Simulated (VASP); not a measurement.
**C: density, localisation and related maps**

Input file:

```
SYSTEM = C
PREC = Accurate ; ENCUT = 520
EDIFF = 1E-7 ; ISMEAR = -1
SIGMA = 0.05 ; LREAL = .False.
LASPH = .True. ; NELM = 100
ALGO = Normal ; ISIF = 2
LWAVE = .False. ; LCHARG = .True.
GGA = PS ; LELF = .True.
LVHAR = .True. ; NBANDS = 16
```

Command:

```sh
cat potpaw_PBE.64/C/POTCAR > POTCAR
mpirun -np 1 vasp_std > vasp.out
```

Below, planes, directions and counts refer to the conventional cell (a = 2.52 Å, b = 2.52 Å, c = 4.12 Å, α = 90.00°, β = 90.00°, γ = 120.00°).

Space group P6₃/mmc; computed pressure about −2 GPa in this cell.

Computed with VASP, Kohn-Sham DFT of a periodic cell, PBEsol, VASP PAW PBE potentials, recommended.

In a PAW calculation such maps are meaningful between the atoms, not at the nuclei.

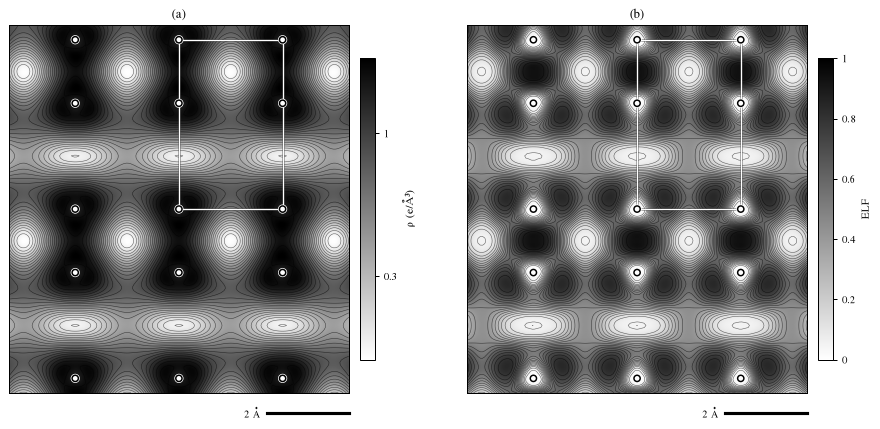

Figure 1. (a) valence charge density (pseudo); (b) electron localisation function on the (100) plane of the conventional cell. Circles mark the nuclei in the plane (C).

Read the bonding off the picture.

Answer. The plane passes through C nuclei.
Atoms just off the plane (C, 0.7 Å away) can leave unmarked features too.
C–C (1.54 Å): ρ at the midpoint is about 1.6 e/Å³; the ELF peaks at about 0.95 between the atoms; localised, covalent bonding.
Between the atoms the lowest density in this plane is 0.15 e/Å³.

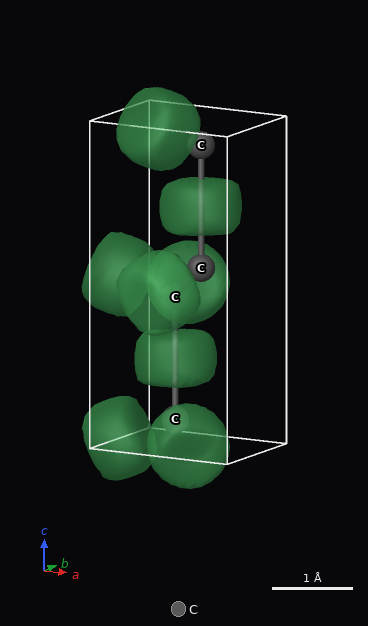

Figure 2. Isosurface of the ELF at 0.7 (green), seen slightly off an axis. Core shells and regions of very low density are left out. Sticks mark near contacts.

Describe the localisation domains.

Answer. The surface consists of eight regions between bonded C–C atoms (shared pairs), counted in one cell of 4 atoms. Regions shared between cells count once.

Does the calculation give a band gap?

Answer. It is gapped, with a Kohn–Sham gap of 3.1 eV on the k-point mesh (the band edges may lie off the mesh, which would make the gap smaller).

The PBEsol single point behind this (4 atoms in its input) took 23 s (wall time) on one MPI rank of Intel Xeon Platinum 8259CL (Skylake/Cascade Lake). The host was shared, so the time is rough.
